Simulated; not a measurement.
Run report: Ni₂Si₄Cl, single-point calculation

Ni₂Si₄Cl (slab, 7 atoms in the cell), computed with DFT PBE+D3(BJ), scalar-relativistic, plane waves, PAW, PAW set soft_1, no spin polarisation.

The structure derives from an entry of the Crystallography Open Database. Figures and captions count atoms from 1; the log counts them from 0 in places.

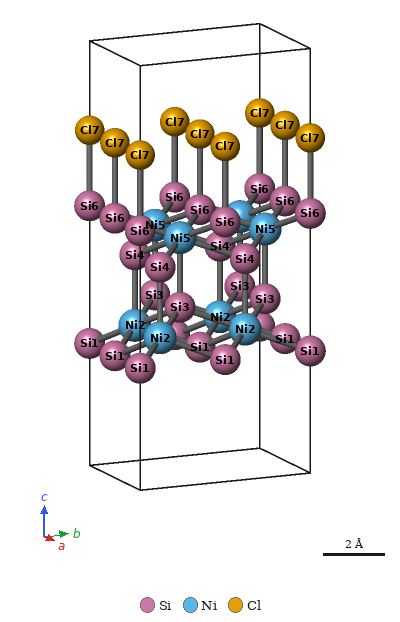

Fig. 1: The input geometry (ball-and-stick view of the 2 × 2 repeat of the cell, with the vacuum cut short, seen slightly off an axis; atoms are numbered from 1 in the order of the input).

## Input file
```yaml
crystal:
  lattice:
    - [3.80500335, 0.0, 0.0]
    - [-1.902501675, 3.2952295626, 0.0]
    - [0.0, 0.0, 21.857717938]
  atoms:
    - { symbol: Si, position: [0.0, 0.0, 0.183001721] }
    - { symbol: Ni, position: [0.6666666667, 0.3333333333, 0.2185357625] }
    - { symbol: Si, position: [0.3333333333, 0.6666666667, 0.254069804] }
    - { symbol: Si, position: [0.6666666667, 0.3333333333, 0.3254011881] }
    - { symbol: Ni, position: [0.3333333333, 0.6666666667, 0.3595950548] }
    - { symbol: Si, position: [0.0, 0.0, 0.3915192776] }
    - { symbol: Cl, position: [0.0, 0.0, 0.5058953533] }
basis:
  ecutwfc: 420
kpoints:
  mp_grid: { grid: [9, 9, 1] }
hamiltonian:
  xc: pbe
  pseudopotentials: { kind: paw, paw: { folder: soft_1 } }
  dispersion: d3bj
scf:
  occupations: { method: gaussian, width: 0.1 }
output:
  forces: true
  eigenvalues: true
  write_density: true
  write_potential: true
  elf: true
  volumetric_format: npy
efield:
  axis: 3
  dipole_correction: true
  ramp_width: 0.04
```

Run on 1 thread of Intel Xeon (Granite Rapids), 32 GiB of memory available, shared host.

Command:
```bash
dft run input.yaml --threads 1 --pin off --max-ram 3072MiB --backend cpu --events-out ev --progress --plain --runs-dir out
```

## Log
```
Engine: dft, x86_64-unknown-linux-gnu
Pseudopotentials: kind: paw
Pseudopotential: Si, paw, valence charge 4, recommended cutoff 420 eV (normal), [file]
Pseudopotential: Ni, paw, valence charge 18, recommended cutoff 420 eV (normal), [file]
Pseudopotential: Cl, paw, valence charge 7, recommended cutoff 420 eV (normal), [file]
Functional definition: PBE
  parameter kappa = 0.804
  parameter beta = 0.06672455060314922
  exchange = pbe_x(kappa = kappa, mu = beta*pi^2/3)
  correlation = pbe_c(beta = beta)
Crystal: 7 atoms, lattice volume = 274.060 Å³
Basis set: ecut = 420 eV, 5401 PW (Γ), exchange–correlation on 54×54×300 points (8 copies of the dense FFT grid, shifted against one another)
Bands: 37, of which v1, the nominal top of the filled ones, is band 30 counted from 1 (29 counted from 0)
Symmetry: 6 space group operations
Space group: P3m1 (ITA 156), of the structure as read, at distance tolerance 6.5e-5 Å
k-points: 12 of 81 (time reversal used)
Non-local potential: Si, projectors of the file, l = 0: 2, l = 1: 2, l = 2: 1
Non-local potential: Ni, projectors of the file, l = 0: 3, l = 1: 2, l = 2: 3, l = 3: 1
Non-local potential: Cl, projectors of the file, l = 0: 2, l = 1: 2, l = 2: 1
PAW form: soft (Blöchl's): semilocal exchange-correlation on the pseudo side does not see the compensation charge
PAW one-centre angular grid: Si, 110 points (default); XC on 64 Gauss nodes
PAW one-centre angular grid: Ni, 590 points (default); XC on 64 Gauss nodes
PAW one-centre angular grid: Cl, 110 points (default); XC on 64 Gauss nodes
Initial density: superposition of atomic densities (neutral atoms: chi_scale 0, normalization atom)
Initial wavefunctions: pseudopotential atomic-orbital guess
Functional: x = pbe(κ = 0.804, μ = 0.2195149727645171), c = pbe(β = 0.06672455060314922)
SCF iter   1: F=—  HF=-15308.231359 eV  |F-HF|=—  |Δ(HF+E_count)|=         —  Δρ=6.41e-2  dr2=1.61e1  ethr=3.10e-3  p=0.000 e·Å  D=3.64e-7 V/Å  ΔV_dip=-0.00 eV  dr2_dipole=1.60e0  V_vac-E_F(+/−)=7.71/7.71 eV  ⟨swp⟩=11.1  Hψ=2689  notcnv=0
efield: sawtooth ramp at fractional position 0.8244 (placed from the atoms, in the widest stretch of the axis that holds none; the zero of the levels goes with the place), width 0.0400; the density the first Hamiltonian is built on has a dipole p = 0.000 e·Å; the dipole correction subtracts the counter field D = 3.64e-7 V/Å, which shifts the + side's vacuum level by -0.00 eV against the − side's; the planar-averaged density in the ramp window peaks in size at 1.8e-6 e/Å³
preconditioner: auto → LDOS  [insulator: Δε(μ)=0.236 eV  Ē_g=7.995 eV  σ=0.100 eV  W_gap=0.67  n_scr=56 (ndim 8)  ℏωp=14.7 eV  f_vac=0.531  D(μ)=2.31/eV (n_scr^D=8)  ε∞_Penn≈4.4  β→1.0]
SCF iter   2: F=—  HF=-15320.123516 eV  |F-HF|=—  |Δ(HF+E_count)|=    1.19e1  Δρ=3.16e-1  dr2=2.12e2  ethr=3.10e-3  p=-0.152 e·Å  D=-1.00e-1 V/Å  ΔV_dip=2.20 eV  dr2_dipole=8.10e-2  V_vac-E_F(+/−)=5.87/3.68 eV  ⟨swp⟩=4.8  Hψ=1360  notcnv=0  defer=26  recentre
SCF iter   3: F=—  HF=-15306.675759 eV  |F-HF|=—  |Δ(HF+E_count)|=    1.34e1  Δρ=4.59e-2  dr2=7.54e0  ethr=3.10e-3  p=-0.063 e·Å  D=-4.14e-2 V/Å  ΔV_dip=0.90 eV  dr2_dipole=6.79e-1  V_vac-E_F(+/−)=7.72/6.81 eV  ⟨swp⟩=4.3  Hψ=1313  notcnv=0  defer=24
SCF iter   4: F=—  HF=-15305.557692 eV  |F-HF|=—  |Δ(HF+E_count)|=    1.12e0  Δρ=5.26e-3  dr2=1.05e-1  ethr=3.10e-3  p=-0.165 e·Å  D=-1.09e-1 V/Å  ΔV_dip=2.38 eV  dr2_dipole=9.51e-4  V_vac-E_F(+/−)=7.65/5.27 eV  ⟨swp⟩=3.1  Hψ=786  notcnv=0  defer=23
SCF iter   5: F=—  HF=-15305.552391 eV  |F-HF|=—  |Δ(HF+E_count)|=   5.30e-3  Δρ=2.51e-3  dr2=9.30e-2  ethr=1.78e-4  p=-0.192 e·Å  D=-1.27e-1 V/Å  ΔV_dip=2.77 eV  dr2_dipole=4.46e-2  V_vac-E_F(+/−)=7.64/4.87 eV  ⟨swp⟩=2.5  Hψ=848  notcnv=0  defer=23
SCF iter   6: F=—  HF=-15305.549975 eV  |F-HF|=—  |Δ(HF+E_count)|=   2.42e-3  Δρ=1.37e-3  dr2=1.14e-2  ethr=1.58e-4  p=-0.185 e·Å  D=-1.22e-1 V/Å  ΔV_dip=2.66 eV  dr2_dipole=2.57e-3  V_vac-E_F(+/−)=7.62/4.95 eV  ⟨swp⟩=1.9  Hψ=538  notcnv=0  defer=23
SCF iter   7: F=—  HF=-15305.550817 eV  |F-HF|=—  |Δ(HF+E_count)|=   8.42e-4  Δρ=1.47e-3  dr2=5.14e-3  ethr=1.93e-5  p=-0.187 e·Å  D=-1.24e-1 V/Å  ΔV_dip=2.70 eV  dr2_dipole=2.35e-4  V_vac-E_F(+/−)=7.59/4.89 eV  ⟨swp⟩=2.3  Hψ=607  notcnv=0  defer=23
SCF iter   8: F=—  HF=-15305.550380 eV  |F-HF|=—  |Δ(HF+E_count)|=   4.37e-4  Δρ=4.42e-4  dr2=7.53e-4  ethr=8.72e-6  p=-0.188 e·Å  D=-1.24e-1 V/Å  ΔV_dip=2.71 eV  dr2_dipole=8.47e-5  V_vac-E_F(+/−)=7.59/4.88 eV  ⟨swp⟩=2.1  Hψ=521  notcnv=0  defer=23
SCF iter   9: F=—  HF=-15305.550407 eV  |F-HF|=—  |Δ(HF+E_count)|=   2.77e-5  Δρ=1.35e-4  dr2=5.53e-5  ethr=1.28e-6  p=-0.190 e·Å  D=-1.25e-1 V/Å  ΔV_dip=2.74 eV  dr2_dipole=8.60e-7  V_vac-E_F(+/−)=7.59/4.85 eV  ⟨swp⟩=2.2  Hψ=621  notcnv=0  defer=23
SCF iter  10: F=—  HF=-15305.550319 eV  |F-HF|=—  |Δ(HF+E_count)|=   8.88e-5  Δρ=7.18e-5  dr2=1.87e-5  ethr=9.38e-8  p=-0.190 e·Å  D=-1.25e-1 V/Å  ΔV_dip=2.74 eV  dr2_dipole=3.85e-6  V_vac-E_F(+/−)=7.59/4.85 eV  ⟨swp⟩=2.1  Hψ=612  notcnv=0  defer=23
SCF iter  11: F=—  HF=-15305.550320 eV  |F-HF|=—  |Δ(HF+E_count)|=   1.44e-6  Δρ=1.38e-5  dr2=1.05e-6  ethr=3.16e-8  p=-0.190 e·Å  D=-1.26e-1 V/Å  ΔV_dip=2.74 eV  dr2_dipole=4.61e-7  V_vac-E_F(+/−)=7.59/4.84 eV  ⟨swp⟩=2.1  Hψ=597  notcnv=0  defer=23
SCF iter  12: F=-15305.550321 eV  HF=-15305.550321 eV  |F-HF|=1.40e-7  |Δ(HF+E_count)|=   3.40e-7  Δρ=3.35e-6  dr2=6.26e-8  ethr=1.69e-10  p=-0.190 e·Å  D=-1.26e-1 V/Å  ΔV_dip=2.74 eV  dr2_dipole=2.71e-9  V_vac-E_F(+/−)=7.59/4.84 eV  ⟨swp⟩=22.7  Hψ=4878  notcnv=0
SCF 1 converged in 12 iterations: F = -15305.550321 eV  dr2 = 6.26e-8
  greatest PAW one-centre occupation: 1.000 electrons in one spin orbital (limit 2), on the Ni atom at site 1 (counted from 0), in its partial waves of l = 1
```

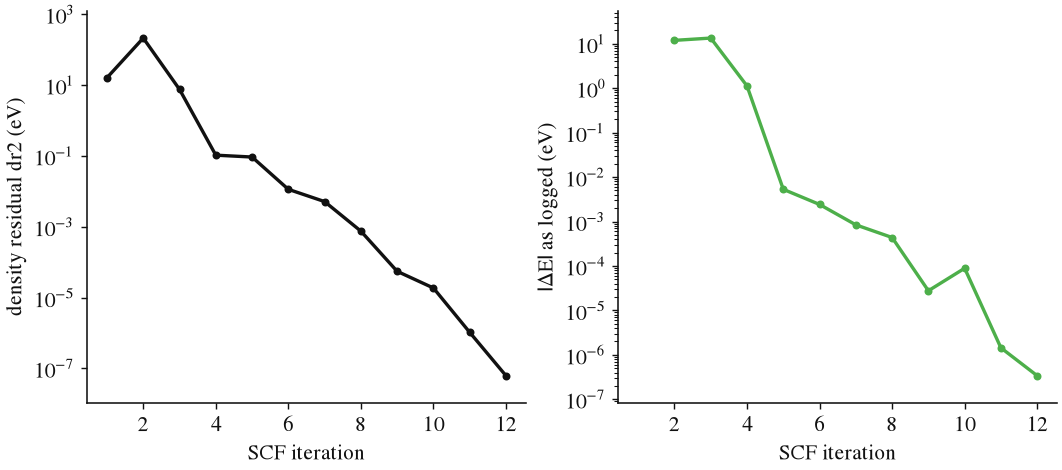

Fig. 2: Convergence of the self-consistent field: density residual dr2 and size of the energy change against the SCF iteration. The residual comes down, with one marked jump up, by a factor of about 15, at step 2.

```
WARN: The input density's exchange-correlation potential varies sharply where the density is thin. Do not read a vacuum level from v_tot or v_xc, or from such a field of the output density. On a cell that repeats whose density bears no net charge and no dipole along the vacuum's axis use v_es (v_loc + v_h of the components); under efield.dipole_correction with no amplitude use v_es + v_field, which holds any external_charges[].barrier, or the levels of the report's work_function block, which leave it out; under a non-zero efield.amplitude the vacuum is tilted and has no level; on a cell that repeats and bears such a dipole with no correction it is tilted too, and efield.dipole_correction with no amplitude gives each side of its ramp a level where efield: is served; in a cell that repeats whose density bears a net charge (total_charge, or a fill off its count) it is curved and has none; of a slab under crystal.periodic whose density bears no net charge use v_es, which has a level on each side, short of where the two are joined; of another it falls or rises all the way out and has none; of a slab beside external_charges read slab_vacuum_level instead, which it has where they leave it neutral. The grid or the basis barely resolves most such structure, and the values can differ between equally converged runs; as a rule a tighter scf.convergence.dr2_threshold does not remove it. Where the density itself ripples (under the LDA too) a higher basis.ecutwfc lessens it. The files hold the spikes' plane waves up to the density's cutoff. Files: v_tot and the like, and their columns of v_z.tsv (output.write_potential); v_xc and the like, and their columns of v_comp_z.tsv (output.write_potential_components); where files of the output density stand in their place, no point of their own thin density is over the threshold below, and this is of outcome.potential() and, of a run that writes arrays (npy), the arrays of these names. Measured: with its Gaussian average of σ = 0.25 Å subtracted twice, the exchange-correlation potential is over 0.1 eV at 1415 of the grid points where the equally averaged density (valence and model cores) is under 1e-3 e/Å³, and 0.281 eV at the most among them, at an averaged density of 4.7e-8 e/Å³. See output.write_potential in the manual, Limitations
SCF converged after 12 iterations
Free energy (F): -15305.550321 eV
Harris-Foulkes:  -15305.550321 eV  (|F-HF|=1.40e-7)
Internal energy: -15305.526063 eV  (E = F + TS)
E sigma→0 (E₀):  -15305.538192 eV
Entropy (-TS):   -0.024257 eV (-3.465 meV/atom)
Fermi energy:    -0.149579 eV
Dipole field:    D = -0.125505 V/Å  (p = -0.190084 e·Å, saw-weighted, corrected)
Work function:   Φ+ = 7.5874 eV   Φ− = 4.8441 eV
Levels:          The Fermi level and band energies are counted from a zero that moves with the ramp; work functions are not
--- Per-component energies (eV) ---
  E_band       = -1374.735614
  E_kinetic    = 1001.165282
  E_local      = -48791.244843  (includes V_loc(G=0)·N_el)
  E_nonlocal   = -123.495766
  E_hartree    = 24172.496420
  E_xc         = -561.447474
  E_vxc        = -602.083783  (∫ρ·V_xc dr)
  E_paw        = -6013.296104  (= ΣΔE_a)
  E_vpaw       = -1199.301674  (= ΣTr[D̂ρ^β])
  E_aug_tail   = 0.001992  (compensation charges beyond the density's cutoff)
  E_efield     = 0.011928  (sawtooth field / dipole correction)
  E_vefield    = -4.801184  (∫n·V_field dr)
  E_ewald      = 15012.346852
  E_disp       = -2.064350  (pairwise vdW)
  E_smearing   = -0.024257  (= −TS)
  E_closure    = 0.000000  (closes the sum)
  Σ components = -15305.550321   (vs F -15305.550321, Δ=0.00e0)
--- Forces (eV/Å), atoms counted from 1 ---
  atom   1  Si     0.00000000    -0.00000000     0.35387375
  atom   2  Ni     0.00000000    -0.00000000    -0.17170180
  atom   3  Si     0.00000000    -0.00000000    -0.37272204
  atom   4  Si     0.00000000     0.00000000     0.31116776
  atom   5  Ni    -0.00000000     0.00000000    -0.96025981
  atom   6  Si     0.00000000     0.00000000     3.47569398
  atom   7  Cl    -0.00000000     0.00000000    -2.63610140
  max |Σ_I F_I| component: 4.96e-5 eV/Å
--- Band table (eV; the first three rows and the last of 12) ---
  k-point 0: bands = ["-103.9900", "-103.9769", "-64.4726", "-64.4726", "-64.4262", "-64.4262", "-64.2846", "-64.2319", "-13.4755", "-12.8533", "-10.8727", "-7.4541", "-4.5891", "-4.5891", "-4.3065", "-4.3065", "-4.2541", "-3.5342", "-2.8693", "-2.8693", "-2.6438", "-2.6438", "-2.2425", "-0.7655", "-0.3659", "-0.3659", "0.1975", "0.1975", "1.5869", "1.9160", "1.9160", "2.3442", "2.4417", "2.8185", "2.8185", "3.0205", "3.0205"]
  k-point 1: bands = ["-103.9900", "-103.9769", "-64.4727", "-64.4726", "-64.4263", "-64.4263", "-64.2846", "-64.2319", "-13.4392", "-12.6999", "-10.7128", "-7.3764", "-5.0769", "-4.5629", "-4.4984", "-4.2156", "-3.9556", "-3.4903", "-2.9873", "-2.9351", "-2.6219", "-2.6134", "-2.3157", "-0.8929", "-0.7585", "-0.4984", "-0.4336", "-0.1992", "0.8040", "1.3722", "1.3780", "2.0608", "2.5365", "2.8075", "3.7473", "3.9899", "4.1997"]
  k-point 2: bands = ["-103.9900", "-103.9769", "-64.4730", "-64.4727", "-64.4266", "-64.4263", "-64.2846", "-64.2318", "-13.3545", "-12.2324", "-10.2418", "-7.2281", "-5.9693", "-4.9546", "-4.4843", "-3.9641", "-3.7984", "-3.5721", "-3.1097", "-3.0466", "-2.6630", "-2.5998", "-2.3491", "-1.7851", "-1.1881", "-1.1510", "-1.0034", "-0.4535", "-0.3354", "0.2655", "0.9261", "2.0146", "2.5275", "3.6087", "3.6614", "4.4992", "5.0215"]
  k-point 11: bands = ["-103.9899", "-103.9769", "-64.4732", "-64.4732", "-64.4269", "-64.4269", "-64.2845", "-64.2318", "-13.1656", "-9.1488", "-9.0294", "-8.4165", "-7.7019", "-5.7257", "-5.6569", "-4.9189", "-3.8982", "-3.8296", "-3.1758", "-3.0210", "-2.9816", "-2.8384", "-2.5817", "-2.4592", "-2.3696", "-2.0049", "-1.5610", "-1.3244", "-0.8060", "-0.2104", "-0.1945", "1.8157", "3.2375", "3.5138", "4.2212", "5.4809", "5.8869"]
```

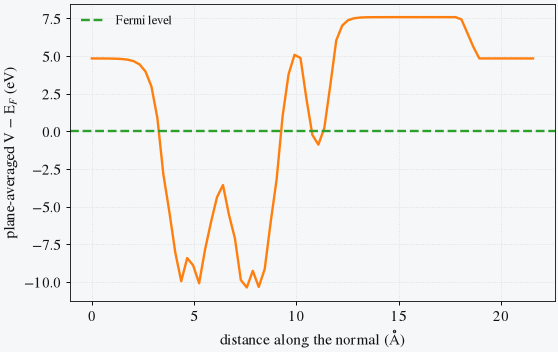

Fig. 3: Plane average of the electrostatic potential energy of an electron across the cell, from the Fermi level. The vacuum level lies 7.59 eV above the Fermi level on the upper side and 4.84 eV on the lower.

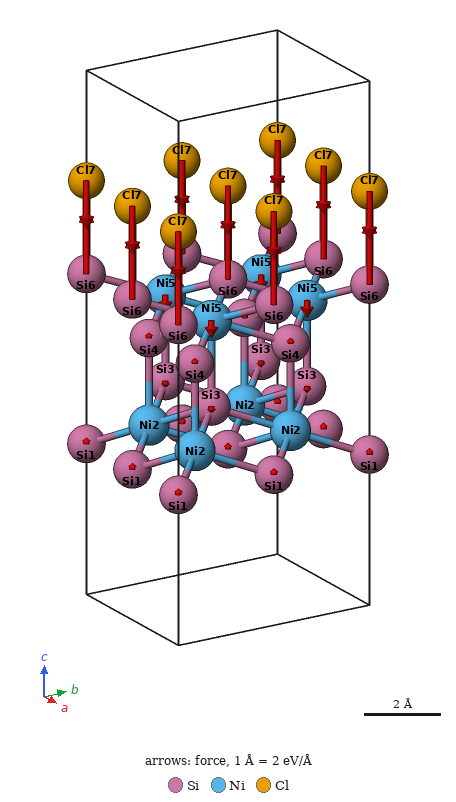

Fig. 4: Forces on the atoms as red arrows (ball-and-stick view of the 2 × 2 repeat of the cell, with the vacuum cut short, seen slightly off an axis; atoms are numbered from 1 in the order of the input); the smallest are left out. The largest act on Si6 (3.48 eV/Å); Cl7 (2.64 eV/Å). The geometry is not a stationary point of this energy.

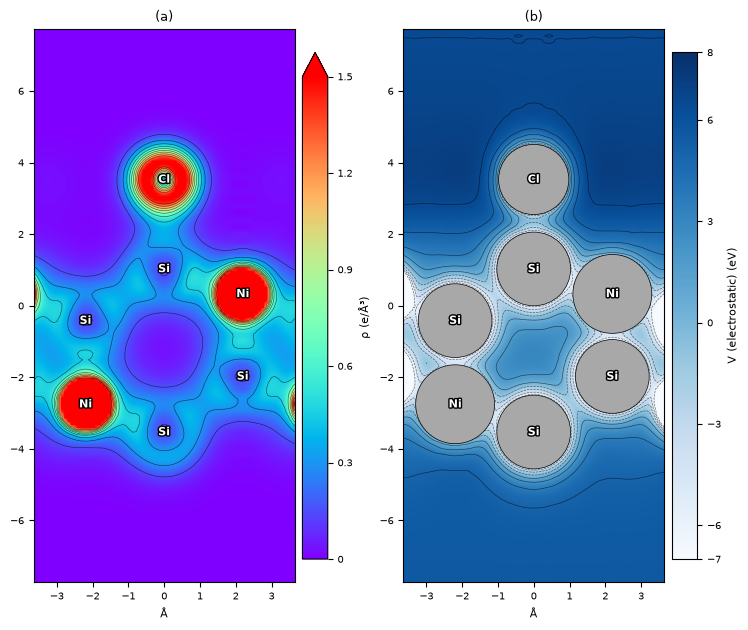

Fig. 5: (a) valence pseudo-density; (b) electrostatic potential (local pseudopotential plus Hartree) felt by an electron on the (110) plane of the calculation cell, a cut from vacuum to vacuum. Grey discs, where drawn, cover atomic cores. Si–Ni (2.30 Å): ρ at the midpoint is about 0.5 e/Å³. Si–Cl (2.50 Å): the density is about 0.42 e/Å³ at the midpoint. The density dies away to nearly zero in the vacuum. Core electrons are frozen (PAW), so the fields are smoothed inside the atomic spheres.

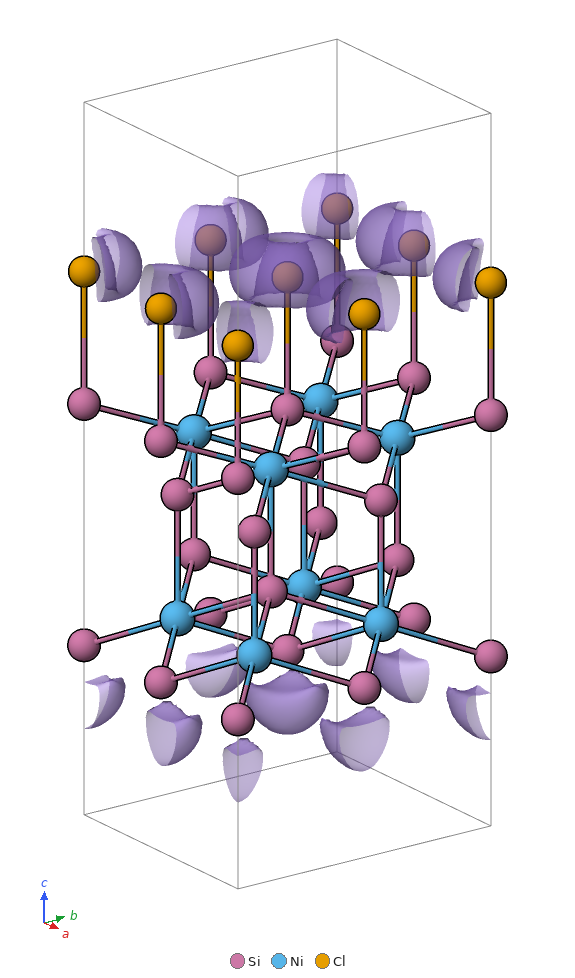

Fig. 6: Isosurface of the ELF at 0.85 (purple), seen slightly off an axis. Only the valence region is drawn (cores and ρ < 0.01 e/Å³ removed). Sticks mark near contacts. Counts are for one cell; the picture repeats the cell along the surface. Along the contacts the grid gives the following. Si–Ni (2.30 Å): the ELF is about 0.55 at the midpoint. Si–Cl (2.50 Å): the ELF peaks at about 0.80 between the atoms (a shared but strongly polarised pair).

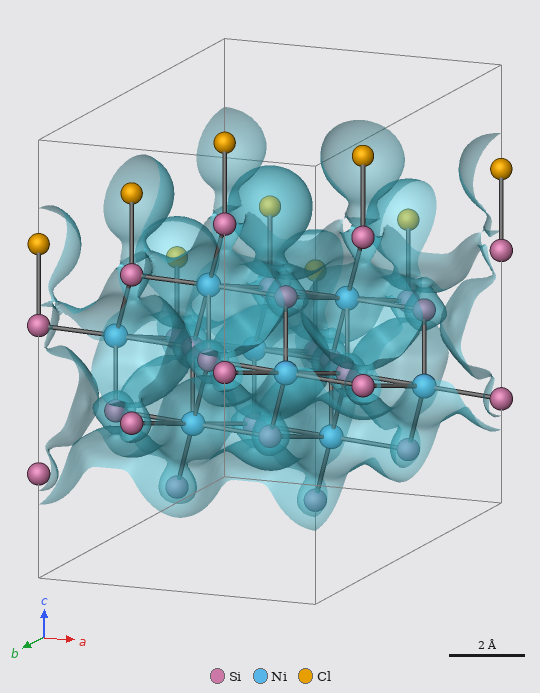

Fig. 7: Isosurface of the valence electron density at 0.3 e/Å³ (cyan), seen at an oblique angle. Sticks mark near contacts. At this value the density is joined into sheets; it holds about 85 % of the electrons treated as valence (semicore included). On the grid the lowest density along these lines, outside the cores, is 0.48 e/Å³ (Si–Ni, 2.30 Å) and 0.35 e/Å³ (Si–Cl, 2.50 Å).

## Summary

- outcome: converged
- electrons treated: 59
- free energy: −15305.5503 eV
- work function, top face: 7.59 eV
- work function, bottom face: 4.84 eV
- Fermi energy: −0.150 eV
- gap on the k-point mesh: none (metallic)
- work function (upper face): 7.59 eV
- largest force (length of the vector): 3.476 eV/Å
- wall time: 11 s
- peak memory: 0.53 GiB

## Remarks

Warnings of the run: the exchange-correlation potential is rough where the density is thin. The run has no spin polarisation, so a magnetic state may lie lower.
